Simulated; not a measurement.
Given this structure:

```
Ti Na
1.0
     4.16696    0.00000    0.00000
     0.00000    4.16696    0.00000
     0.00000    0.00000    4.16696
Ti Na
3 1
Cartesian
  0.0000 2.0835 2.0835
  2.0835 0.0000 2.0835
  2.0835 2.0835 0.0000
  0.0000 0.0000 0.0000
```

Q: Describe what this structure looks like.

A: Chemical formula NaTi3. The atoms follow space group Pm-3m (No. 221); the Bravais lattice is primitive cubic. This arrangement goes by the name Cu₃Au (L1₂) type. With Z = 1, the cell contains 1 Na, 3 Ti. Each Ti is bonded to eight Ti and four Na in a cuboctahedral arrangement (2.95 Å to Ti, 2.95 Å to Na). About every Na there are twelve Ti in a cuboctahedral arrangement at 2.95 Å. The bonds build a three-dimensional framework.

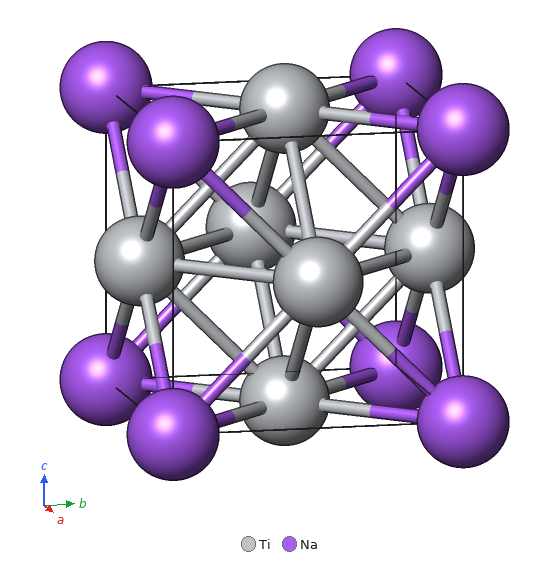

We look at a ball-and-stick model of the crystal slightly off an axis. One conventional unit cell is framed, with atoms on its boundary repeated. Colours: sodium purple, titanium light grey.

It derives from a structure as deposited in the Crystallography Open Database, with elements exchanged, so it need not be a known form of the compound. The picture shows the end point of a geometry optimisation with DFT PBEsol, scalar-relativistic, plane waves, PAW.

Cost: the PBEsol cell relaxation behind this (4 atoms in its input) took 64 s of wall time on one thread of Arm Neoverse V1, with a peak memory of 0.48 GiB. Launch command: `dft run input.yaml --threads 1 --pin off --max-ram 2560MiB --backend cpu --events-out ev --progress --plain --runs-dir out`. The host was shared, so the time is rough. The program was a development build.
